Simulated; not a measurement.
# Ga₃H (singlet): relaxing a cheap start

Aim: relax a generated start of Ga₃H (singlet) and see which bonds hold.

Computed with an electronic-structure code, Gaussian basis. Level: RKS PBE0/def2-TZVP.

## (1) Starting geometry

4 atoms, charge 0, spin multiplicity 1.

Atoms are counted from 1 here; the program's logs count them from 0.

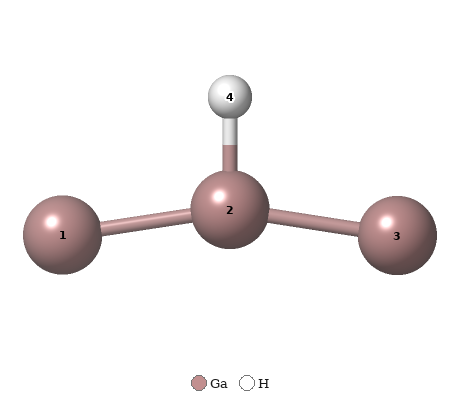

The starting geometry (gallium pink, hydrogen white); atoms are numbered from 1 in the order of the file.

The start was built by rule and, where that kept it together, relaxed with GFN2-xTB. Sticks and bond lists go by distance. No spin-orbit coupling is included. 

## (2) The run

File in.yaml:

```yaml
crystal:
  periodic: [false, false, false]
  atoms:
    - {symbol: Ga, position_ang: [-2.269200, -0.125123, 0.000000]}
    - {symbol: Ga, position_ang: [0.000000, 0.224877, 0.000000]}
    - {symbol: Ga, position_ang: [2.269200, -0.125123, 0.000000]}
    - {symbol: H, position_ang: [0.000000, 1.754877, 0.000000]}
basis:
  gaussian: {orbitals: def2-TZVP}
hamiltonian: {xc: pbe0}
relax: {f_tol: 0.004, max_steps: 80}
```

On the command line:

```
dft run in.yaml --threads 1 --pin off --events-out ev --progress --plain --max-ram 2176MiB
```

The log of the run (excerpt; [...] marks lines left out):

```text
Functional definition: PBE0
  name "PBE0"
  cite "Adamo & Barone, J. Chem. Phys. 110, 6158 (1999) doi:10.1063/1.478522"
  cite "Perdew, Burke & Ernzerhof, Phys. Rev. Lett. 77, 3865 (1996) doi:10.1103/PhysRevLett.77.3865"
  parent pbe
[...]
1283 factors; their error is unknown
[...]
mean field -157127.24159804 eV, -5774.3196240584 hartree, gradient 1.3e-5 eV, S^2 0.000000; 7 other end points of the search recorded, 0 dependent functions left out
[...]
reference -157127.24162269 eV, -5774.3196249641 hartree; 47, 47 occupied and 103, 103 virtual orbitals, 1283 factors
relax step   1: F+E_penalty+E_count = -157127.24159804 eV  Δ(F+E_penalty+E_count) = +0.000e0 eV  max|allowed force component| = 1.497e0 eV/Å  Δτ_max = 0.0000 Å  (178 SCF iters, accepted)
[...]
relax step   7: F+E_penalty+E_count = -157128.12087469 eV  Δ(F+E_penalty+E_count) = -2.568e-4 eV  max|allowed force component| = 1.774e-3 eV/Å  Δτ_max = 0.0216 Å  (37 SCF iters, accepted)
[...]
relax step   8: F+E_penalty+E_count = -157128.12090736 eV  Δ(F+E_penalty+E_count) = -3.267e-5 eV  max|allowed force component| = 1.966e-3 eV/Å  Δτ_max = 0.0156 Å  (36 SCF iters, accepted)
1283 factors; their error is unknown
[...]
mean field -157128.12090736 eV, -5774.3519380799 hartree, gradient 1.8e-5 eV, S^2 0.000000; 5 other end points of the search recorded, 0 dependent functions left out
[...]
reference -157128.12093516 eV, -5774.3519391014 hartree; 47, 47 occupied and 103, 103 virtual orbitals, 1283 factors
Total energy: -157128.12093516 eV, -5774.3519391014 hartree
Atom 0 at    -2.596601    -0.339005     0.000000 Å, force    -0.000011     0.000350    -0.000000 eV/Å
Atom 1 at     0.000000     0.390101    -0.000000 Å, force    -0.000000     0.001266     0.000000 eV/Å
Atom 2 at     2.596601    -0.339005    -0.000000 Å, force     0.000011     0.000350    -0.000000 eV/Å
Atom 3 at    -0.000000     2.017418     0.000000 Å, force    -0.000000    -0.001966    -0.000000 eV/Å
Dipole moment:    -0.000000    -0.179560    -0.000000 e Å
```

Run time: 56 s. Hardware: 1 thread of AMD EPYC 9R45, shared host; peak memory 0.63 GiB.

The steps of the relaxation:

```
step  energy from step 1 (eV)  largest force component (eV/Å)
   1                   0.0000                          1.4971
   2                  -0.4230                          1.6593
   3                  -0.8310                          0.5916
   4                  -0.8691                          0.1629
   5                  -0.8783                          0.0188
   6                  -0.8790                          0.0279
   7                  -0.8793                          0.0018
   8                  -0.8793                          0.0020
```

The force was under the threshold of 0.004 eV/Å already at step 7, but the program went on to step 8.

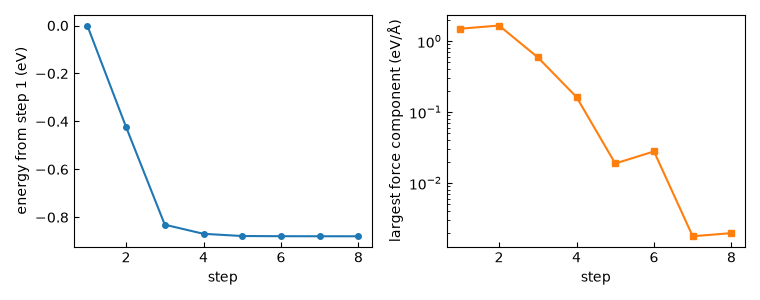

Energy and force, step by step.

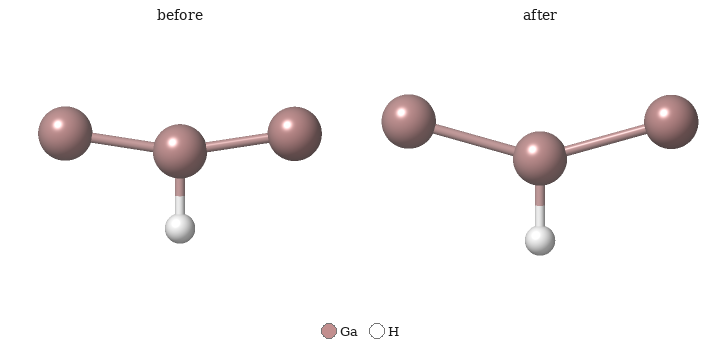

Before and after, at one scale.

Close pairs (by a distance rule), those that changed most:

```
   bond  before (Å)  after (Å)  change (Å)
Ga1–Ga2       2.296      2.697      +0.401
Ga2–Ga3       2.296      2.697      +0.401
 Ga2–H4       1.530      1.627      +0.097
```

Mulliken charges at the end point, from the report:

```
atom  value (e)
 Ga1       0.10
 Ga2      -0.10
 Ga3       0.10
  H4      -0.10
```

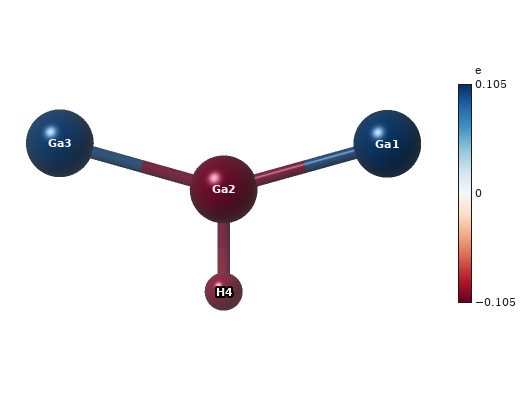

Mulliken charges at the end point, from the report, as colours on the atoms.

At the end: Bond lengths: Ga1–Ga2 2.697 Å, Ga2–Ga3 2.697 Å, Ga2–H4 1.627 Å. Angles: Ga1–Ga2–Ga3 148.6°, Ga1–Ga2–H4 105.7°, Ga3–Ga2–H4 105.7°.

## (3) Outcome

| quantity | value |
| --- | --- |
| steps | 8 |
| energy gained | 0.879 eV |
| shift from the start (rms) | 0.317 Å |
| total energy | -157128.1209 eV |
| dipole moment | 0.86 D |

What this shows: The bonds of the start are those of the end. Ga1–Ga2 went from 2.296 to 2.697 Å. No vibrations were run, so this is a stationary point, not a proven minimum, and this spin need not be the ground state's.
